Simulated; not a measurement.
# YbNi2B2C (I4/mmm): the equilibrium volume, part 2 of 2

At what volume is YbNi2B2C (I4/mmm) free of pressure?

DFT r²SCAN, scalar-relativistic, plane waves, PAW. The steps go on from the part before.

## (3) Full relaxation

The input, input.yaml:

```yaml
crystal:
  lattice:
    - [-1.79864998, 1.79864998, 5.02586446]
    - [1.79864998, -1.79864998, 5.02586446]
    - [1.79864998, 1.79864998, -5.02586446]
  atoms:
    - { symbol: B, position: [0.353978, 0.353978, 0.0] }
    - { symbol: B, position: [0.646022, 0.646022, 0.0] }
    - { symbol: C, position: [0.5, 0.5, 0.0] }
    - { symbol: Ni, position: [0.75, 0.25, 0.5] }
    - { symbol: Ni, position: [0.25, 0.75, 0.5] }
    - { symbol: Yb, position: [0.0, 0.0, 0.0] }
basis:
  ecutwfc: 500
kpoints:
  mp_grid: { grid: [12, 12, 12] }
hamiltonian:
  xc: r2scan
scf:
  occupations: { method: gaussian, width: 0.05 }
output:
  forces: true
  stress: true
  eigenvalues: true
relax:
  adjacent_minimum: "off"
  f_tol: 0.005
  max_steps: 80
  cell: { stress_tol: 0.05 }
```

Launch:

```console
> dft run input.yaml --threads 8 --pin off --max-ram 14336MiB --backend cpu --events-out ev --progress --plain --runs-dir out
```

Standard output:

```text
Warning: RAYON_NUM_THREADS=8 ignored (pool sized by the plan → 8); use --threads N
basis.fft_grid_basis auto: the FFT boxes are laid along the combinations [[1, 0, 1], [0, 1, 1], [0, 0, 1]] of the cell's own vectors, 3.597, 3.597 and 5.633 Å long. The dense box has 27×27×45 points. Along the cell's own vectors, as sized, it would have 45×45×45, 2.78 times as many. Of the 16 symmetry operations that the crystal satisfies within crystal.symmetry.tolerance (time reversal apart; of a slab, those that keep its plane) the dense box along the cell's own vectors carries 16, and the one as laid loses 12 of those. basis.fft_grid_basis: typed keeps the cell's own vectors: state it where this run's energies or levels are differenced outside the engine with another run's, or held beside a run that keeps those vectors.
Engine: dft, aarch64-unknown-linux-gnu
Pseudopotentials: kind: paw
Pseudopotential: B, paw, valence charge 3, recommended cutoff 500 eV (meta_gga), B.paw
Pseudopotential: C, paw, valence charge 4, recommended cutoff 500 eV (meta_gga), C.paw
Pseudopotential: Ni, paw, valence charge 18, recommended cutoff 500 eV (meta_gga), Ni.paw
Pseudopotential: Yb, paw, valence charge 24, recommended cutoff 500 eV (meta_gga), Yb.paw
Functional definition: r2SCAN
  parameter k0 = 0.174
  parameter k1 = 0.065
  parameter a1 = 4.9479
  exchange = r2scan_x(k0 = k0, k1 = k1, a1 = a1)
  correlation = r2scan_c
Crystal: 6 atoms, lattice volume = 65.038 Å³
Basis set: ecut = 500 eV, 1663 PW (Γ), FFT grids on a1+a3, a2+a3, a3, exchange–correlation on 108×108×180 points (64 copies of the dense FFT grid, shifted against one another)
Bands: 42, of which v1, the nominal top of the filled ones, is band 35 counted from 1 (34 counted from 0)
Symmetry: 16 space group operations
Space group: I4/mmm (ITA 139), of the structure as read, at distance tolerance 4.0e-5 Å
k-points: 163 of 1728
Non-local potential: B, projectors of the file, l = 0: 2, l = 1: 2, l = 2: 1
Non-local potential: C, projectors of the file, l = 0: 2, l = 1: 2, l = 2: 1
Non-local potential: Ni, projectors of the file, l = 0: 3, l = 1: 2, l = 2: 3, l = 3: 1
Non-local potential: Yb, projectors of the file, l = 0: 3, l = 1: 2, l = 2: 2, l = 3: 3
PAW form: soft (Blöchl's): semilocal exchange-correlation on the pseudo side does not see the compensation charge
PAW frozen core: B, regenerated for the run's functional (the file was generated under x = pbe(κ = 0.804, μ = 0.2195149727645171), c = pbe(β = 0.06672455060314922))
PAW frozen core: C, regenerated for the run's functional (the file was generated under x = pbe(κ = 0.804, μ = 0.2195149727645171), c = pbe(β = 0.06672455060314922))
PAW frozen core: Ni, regenerated for the run's functional (the file was generated under x = pbe(κ = 0.804, μ = 0.2195149727645171), c = pbe(β = 0.06672455060314922))
PAW frozen core: Yb, regenerated for the run's functional (the file was generated under x = pbe(κ = 0.804, μ = 0.2195149727645171), c = pbe(β = 0.06672455060314922))
PAW one-centre angular grid: B, 302 points (default); XC on 160 Gauss nodes
PAW one-centre angular grid: C, 302 points (default); XC on 239 of its mesh's 2573 points in the sphere
PAW one-centre angular grid: Ni, 590 points (default); XC on 160 Gauss nodes
PAW one-centre angular grid: Yb, 2702 points (default); XC on 160 Gauss nodes
Initial density: superposition of atomic densities (neutral atoms: chi_scale 0, normalization atom), corrected by the library's trained network
Initial wavefunctions: pseudopotential atomic-orbital guess
Functional: x = r2scan, c = r2scan; τ floored in thin density (d = 2e-4 eV/Å³)
SCF iter   1: F=—  HF=-26064.161085 eV  |F-HF|=—  |Δ(HF+E_count)|=         —  Δρ=4.56e-2  dr2=1.26e0  dr2_τ=4.29e-1  ethr=1.77e-3  ⟨swp⟩=5.7  Hψ=30957  notcnv=0  defer=4
preconditioner: auto → Kerker (q_TF=auto, 2.762 Å⁻¹)  [metal: Δε(μ)=0.007 eV  Ē_g=9.630 eV  σ=0.050 eV  W_gap=0.07  n_scr=24 (ndim 8)  ℏωp=33.2 eV  f_vac=0.000  D(μ)=1.56/eV (n_scr^D=10)]
SCF iter   2: F=—  HF=-26068.725660 eV  |F-HF|=—  |Δ(HF+E_count)|=    4.56e0  Δρ=4.83e-1  dr2=1.56e2  dr2_τ=1.63e-1  ethr=1.77e-3  ⟨swp⟩=5.2  Hψ=16704  notcnv=0  defer=356  recentre
SCF iter   3: F=—  HF=-26064.288697 eV  |F-HF|=—  |Δ(HF+E_count)|=    4.44e0  Δρ=4.01e-2  dr2=1.03e0  dr2_τ=1.58e-2  ethr=1.77e-3  ⟨swp⟩=4.0  Hψ=17146  notcnv=0  defer=191
SCF iter   4: F=—  HF=-26064.215050 eV  |F-HF|=—  |Δ(HF+E_count)|=   7.36e-2  Δρ=2.81e-2  dr2=5.22e-1  dr2_τ=1.12e-3  ethr=1.47e-3  ⟨swp⟩=2.0  Hψ=9811  notcnv=0  defer=211
SCF iter   5: F=—  HF=-26064.171898 eV  |F-HF|=—  |Δ(HF+E_count)|=   4.32e-2  Δρ=1.01e-2  dr2=7.35e-2  dr2_τ=3.93e-4  ethr=7.46e-4  ⟨swp⟩=2.6  Hψ=12476  notcnv=0  defer=358
SCF iter   6: F=—  HF=-26064.183949 eV  |F-HF|=—  |Δ(HF+E_count)|=   1.21e-2  Δρ=2.83e-2  dr2=5.18e-1  dr2_τ=7.25e-4  ethr=1.05e-4  ⟨swp⟩=3.0  Hψ=11165  notcnv=0  defer=359  recentre
SCF iter   7: F=—  HF=-26064.168081 eV  |F-HF|=—  |Δ(HF+E_count)|=   1.59e-2  Δρ=5.52e-3  dr2=1.45e-2  dr2_τ=1.64e-4  ethr=1.05e-4  ⟨swp⟩=2.5  Hψ=9474  notcnv=0  defer=342
SCF iter   8: F=—  HF=-26064.171107 eV  |F-HF|=—  |Δ(HF+E_count)|=   3.03e-3  Δρ=1.26e-2  dr2=9.94e-2  dr2_τ=1.49e-4  ethr=2.07e-5  ⟨swp⟩=2.4  Hψ=9605  notcnv=0  defer=342  recentre
SCF iter   9: F=—  HF=-26064.168498 eV  |F-HF|=—  |Δ(HF+E_count)|=   2.61e-3  Δρ=3.59e-3  dr2=7.01e-3  dr2_τ=4.03e-5  ethr=2.07e-5  ⟨swp⟩=2.0  Hψ=8293  notcnv=0  defer=342
SCF iter  10: F=—  HF=-26064.168226 eV  |F-HF|=—  |Δ(HF+E_count)|=   2.71e-4  Δρ=9.72e-4  dr2=4.86e-4  dr2_τ=8.85e-6  ethr=1.00e-5  ⟨swp⟩=1.4  Hψ=6590  notcnv=0  defer=342
SCF iter  11: F=—  HF=-26064.168147 eV  |F-HF|=—  |Δ(HF+E_count)|=   7.90e-5  Δρ=2.43e-4  dr2=4.03e-5  dr2_τ=7.27e-7  ethr=6.94e-7  ⟨swp⟩=2.0  Hψ=11793  notcnv=0  defer=342
SCF iter  12: F=—  HF=-26064.168167 eV  |F-HF|=—  |Δ(HF+E_count)|=   1.93e-5  Δρ=8.21e-4  dr2=4.75e-4  dr2_τ=4.64e-7  ethr=5.76e-8  ⟨swp⟩=2.0  Hψ=11276  notcnv=0  defer=342
SCF iter  13: F=—  HF=-26064.168156 eV  |F-HF|=—  |Δ(HF+E_count)|=   1.06e-5  Δρ=4.49e-4  dr2=1.49e-4  dr2_τ=1.72e-7  ethr=5.76e-8  ⟨swp⟩=2.0  Hψ=8192  notcnv=0  defer=342
SCF iter  14: F=—  HF=-26064.168148 eV  |F-HF|=—  |Δ(HF+E_count)|=   7.58e-6  Δρ=6.64e-5  dr2=3.00e-6  dr2_τ=1.95e-8  ethr=5.76e-8  ⟨swp⟩=2.0  Hψ=8352  notcnv=0  defer=342
SCF iter  15: F=—  HF=-26064.168148 eV  |F-HF|=—  |Δ(HF+E_count)|=   9.22e-8  Δρ=2.94e-5  dr2=3.56e-7  dr2_τ=4.08e-9  ethr=4.28e-9  ⟨swp⟩=2.0  Hψ=11259  notcnv=0  defer=342
SCF iter  16: F=—  HF=-26064.168148 eV  |F-HF|=—  |Δ(HF+E_count)|=   8.09e-8  Δρ=3.96e-5  dr2=8.89e-7  dr2_τ=2.03e-9  ethr=5.09e-10  ⟨swp⟩=1.4  Hψ=7166  notcnv=0  defer=342  recentre
SCF iter  17: F=-26064.168148 eV  HF=-26064.168148 eV  |F-HF|=7.84e-8  |Δ(HF+E_count)|=   4.33e-8  Δρ=9.39e-6  dr2=7.07e-8  dr2_τ=2.61e-10  ethr=1.43e-10  ⟨swp⟩=10.9  Hψ=38972  notcnv=0
SCF 1 converged in 17 iterations: F = -26064.168148 eV  dr2 = 7.07e-8
relax step   1: F+E_penalty+E_count = -26064.16814829 eV  Δ(F+E_penalty+E_count) = +0.000e0 eV  max|allowed force component| = 3.090e-1 eV/Å  Δτ_max = 0.0000 Å  P = -3.870 GPa  Ω = 65.038 Å³  (17 SCF iters, dr2 threshold 1.00e-7 eV, accepted)
[... from here on, the SCF cycles and remarks between the steps are left out ...]
relax step   2: F+E_penalty+E_count = -26064.23162088 eV  Δ(F+E_penalty+E_count) = -6.347e-2 eV  max|allowed force component| = 1.616e-1 eV/Å  Δτ_max = 0.0125 Å  P = -1.268 GPa  Ω = 63.872 Å³  energy of the carried Pulay correction = +6.593e-4 eV  (13 SCF iters, dr2 threshold 6.00e-7 eV, accepted)
relax step   3: F+E_penalty+E_count = -26064.25072244 eV  Δ(F+E_penalty+E_count) = -1.910e-2 eV  max|allowed force component| = 5.754e-2 eV/Å  Δτ_max = 0.0144 Å  P = +0.583 GPa  Ω = 63.046 Å³  energy of the carried Pulay correction = +1.134e-3 eV  (14 SCF iters, dr2 threshold 6.00e-7 eV, accepted)
relax step   4: F+E_penalty+E_count = -26064.25112875 eV  Δ(F+E_penalty+E_count) = -4.063e-4 eV  max|allowed force component| = 3.725e-2 eV/Å  Δτ_max = 0.0008 Å  P = +0.079 GPa  Ω = 63.231 Å³  energy of the carried Pulay correction = +1.027e-3 eV  (9 SCF iters, dr2 threshold 6.00e-7 eV, accepted)
relax step   5: F+E_penalty+E_count = -26064.25113977 eV  Δ(F+E_penalty+E_count) = -1.102e-5 eV  max|allowed force component| = 4.299e-2 eV/Å  Δτ_max = 0.0034 Å  P = +0.132 GPa  Ω = 63.242 Å³  energy of the carried Pulay correction = +1.021e-3 eV  (9 SCF iters, dr2 threshold 8.67e-8 eV, accepted)
relax step   6: F+E_penalty+E_count = -26064.25119025 eV  Δ(F+E_penalty+E_count) = -5.048e-5 eV  max|allowed force component| = 4.772e-4 eV/Å  Δτ_max = 0.0012 Å  P = -0.005 GPa  Ω = 63.272 Å³  energy of the carried Pulay correction = +1.004e-3 eV  (8 SCF iters, dr2 threshold 2.40e-7 eV, accepted)
relax step   7: F+E_penalty+E_count = -26064.25046052 eV  Δ(F+E_penalty+E_count) = +7.297e-4 eV  max|allowed force component| = 7.862e-4 eV/Å  Δτ_max = 0.0000 Å  P = -0.020 GPa  Ω = 63.272 Å³  stress off target by 2.59e-2 GPa  SCF on the basis re-selected at this cell (its energy is not comparable with the rows above)  (10 SCF iters)
basis re-selected at this cell: Δ(F+E_penalty+E_count) = +7.297e-4 eV, ΔP = -0.014 GPa vs the last step (what re-selecting the basis moved, of the pressure what is left beyond the Pulay correction that the steps carried, after the strain that the cell walked since its last selection, with what the two solves' SCF thresholds leave and, on support functions, any second-order correction that the steps lacked; it is no measure of the basis error at this ecutwfc). This SCF's stress stands 2.59e-2 GPa from its target on what of the cell is left free (relax.cell.stress_tol is 5.00e-2 GPa) and its largest allowed force component is 7.86e-4 eV/Å (relax.f_tol is 5.00e-3 eV/Å): within both
SCF converged after 10 iterations
Free energy (F): -26064.250461 eV
Harris-Foulkes:  -26064.250461 eV  (|F-HF|=2.18e-11)
Internal energy: -26064.247149 eV  (E = F + TS)
E sigma→0 (E₀):  -26064.248805 eV
Entropy (-TS):   -0.003311 eV (-0.552 meV/atom)
Fermi energy:    15.727417 eV
--- Per-component energies (eV) ---
  E_band       = -519.258153
  E_kinetic    = 1120.692167
  E_local      = -13611.391405  (includes V_loc(G=0)·N_el)
  E_nonlocal   = 1853.410662
  E_hartree    = 5847.385476
  E_xc         = -435.682693
  E_vxc        = -621.627295  (∫ρ·V_xc dr)
  E_paw        = -10901.020151  (= ΣΔE_a)
  E_vpaw       = -994.814163  (= ΣTr[D̂ρ^β])
  E_aug_tail   = 0.000470  (compensation charges beyond the density's cutoff)
  E_vtau       = 39.700441  (kinetic-family band-sum trace: ∫τ·v_τ [+ j·A + Jᵃ·Aᵃ] dr)
  E_ewald      = -9937.829088
  E_core_change = 0.187411  (= ΣΔE_core)
  E_smearing   = -0.003311  (= −TS)
  E_closure    = -0.000000  (closes the sum)
  Σ components = -26064.250461   (vs F -26064.250461, Δ=0.00e0)
--- Forces (eV/Å), atoms counted from 1 ---
  atom   1  B      0.00000000    -0.00000000     0.00078624
  atom   2  B      0.00000000     0.00000000    -0.00078624
  atom   3  C      0.00000000     0.00000000    -0.00000000
  atom   4  Ni     0.00000000    -0.00000000     0.00000000
  atom   5  Ni     0.00000000    -0.00000000     0.00000000
  atom   6  Yb     0.00000000     0.00000000     0.00000000
  max |Σ_I F_I| component: 6.10e-19 eV/Å
--- Stress (GPa, compression-positive) ---
       -0.025868      -0.000000      -0.000000
       -0.000000      -0.025868      -0.000000
        0.000000       0.000000      -0.007413
  P = ⅓ Tr σ = -0.0197 GPa (-0.197 kbar)
--- Band table (eV; the first three rows and the last of 163) ---
  k-point 0: bands = ["-91.5482", "-91.5223", "-50.5576", "-50.5576", "-50.4394", "-50.4394", "-50.3748", "-50.3483", "-37.0084", "-8.7534", "-8.5641", "-8.5641", "1.2300", "6.4339", "6.5224", "10.1718", "11.2752", "11.2752", "11.9779", "12.9931", "13.3863", "13.3863", "13.8414", "14.2054", "14.2054", "14.5009", "15.2782", "15.2799", "15.3043", "15.3185", "15.3185", "15.3819", "15.4096", "15.4096", "16.0102", "16.0102", "16.2882", "16.7131", "21.4281", "21.4886", "21.8733", "22.7564"]
[... 3 lines left out ...]
--- Relaxed structure (6 steps of the walk, 6 accepted, 1 SCFs on fresh bases) ---
  F+E_penalty+E_count = -26064.25046052 eV   max|allowed force component| = 7.862e-4 eV/Å   (the final SCF, on the basis selected at the relaxed cell)
  cell:  # Å, volume = 63.2716 Å³
    - [-1.7491862288108553, 1.7491862288108553, 5.169839582850797]
    - [1.7491862288108553, -1.7491862288108553, 5.169839582850797]
    - [1.7491862288108553, 1.7491862288108553, -5.169839582850797]
  atoms:
    - { symbol: B, position: [0.35679689915565493, 0.35679689915565493, 1.664125692386328e-34] }
    - { symbol: B, position: [0.643203100844345, 0.643203100844345, 1.264333234516613e-34] }
    - { symbol: C, position: [0.49999999999999994, 0.49999999999999994, -3.5732441920661016e-35] }
    - { symbol: Ni, position: [0.7499999999999999, 0.25, 0.5] }
    - { symbol: Ni, position: [0.25, 0.7499999999999999, 0.5] }
    - { symbol: Yb, position: [9.168291882394683e-20, 9.168291882394677e-20, -6.09275963812921e-35] }
```

Wall time 67 s (8 threads of Arm Neoverse V2, shared host); peak memory 0.95 GiB.

Relaxation path:

```csv
step,energy from step 1 (meV/atom),largest force component (eV/Å),pressure (GPa),volume (Å³/atom)
1,0.0,0.309,-3.87,10.840
2,-10.6,0.162,-1.27,10.645
3,-13.8,0.058,0.58,10.508
4,-13.8,0.037,0.08,10.539
5,-13.8,0.043,0.13,10.540
6,-13.8,0.000,-0.01,10.545
7,-13.7,0.001,-0.02,10.545
```

Step 1 is the start. Step 7 repeats the geometry before it on a plane-wave basis chosen anew for the final cell, which shifts the energy by +0.1 meV/atom.

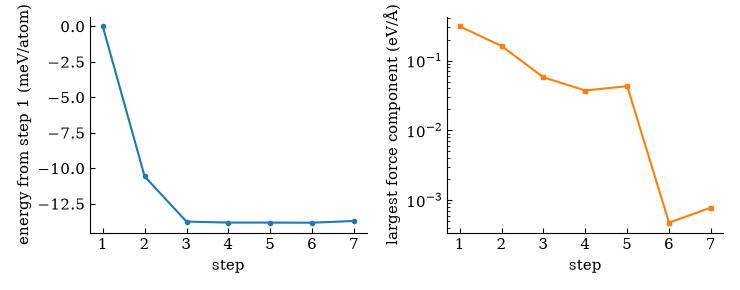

Energy and largest force along the relaxation.

This gives: volume 10.545 Å³/atom, pressure -0.02 GPa, a metal on this mesh.

## (4) The cell, before and after

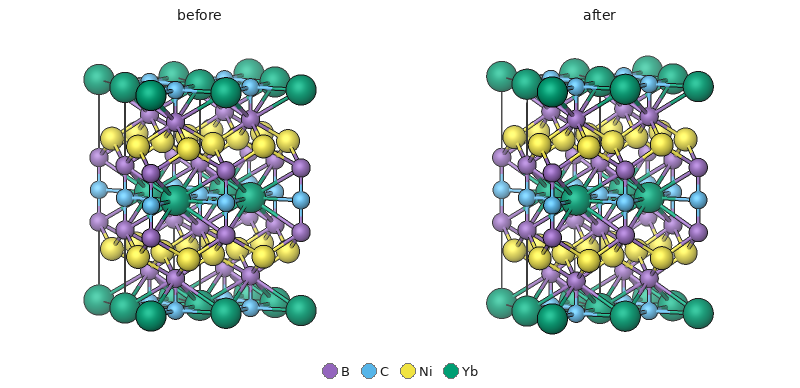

The structure before (left) and after (right), at one scale. Drawn in the start's conventional cell.

How the cell compares, before and after:

| cell as typed | before | after | change |
| --- | --- | --- | --- |
| a (Å) | 5.633 | 5.731 | +1.7 % |
| b (Å) | 5.633 | 5.731 | +1.7 % |
| c (Å) | 5.633 | 5.731 | +1.7 % |
| α (°) | 142.76 | 144.46 | +1.70° |
| β (°) | 142.76 | 144.46 | +1.70° |
| γ (°) | 53.69 | 51.14 | -2.55° |
| volume (Å³/atom) | 10.840 | 10.545 | -2.7 % |
| shortest distance (Å) | 1.468 | 1.481 | +0.9 % |
| space group | I4/mmm | I4/mmm | same |

## (5) What came out

This closing draws on all 2 parts. Changes of volume or cell count from the first structure of part 1.

| quantity | value |
| --- | --- |
| volume | 10.545 Å³/atom |
| pressure | -0.02 GPa |
| conventional cell | a = 3.498 Å, b = 3.498 Å, c = 10.340 Å, α = 90.00°, β = 90.00°, γ = 90.00° |
| gap on the mesh | none (metal) |

In words: Over the 2 runs shown the cell moved from 10.84 to 10.55 Å³/atom, a change of -2.7 %, where the pressure is zero within 0.02 GPa. Spin polarisation wasn't allowed in this run. No U acts on the 4f shell, so its levels can lie too near the Fermi level. Spin–orbit coupling is left out, though the cell holds Yb; it splits the 4f levels.
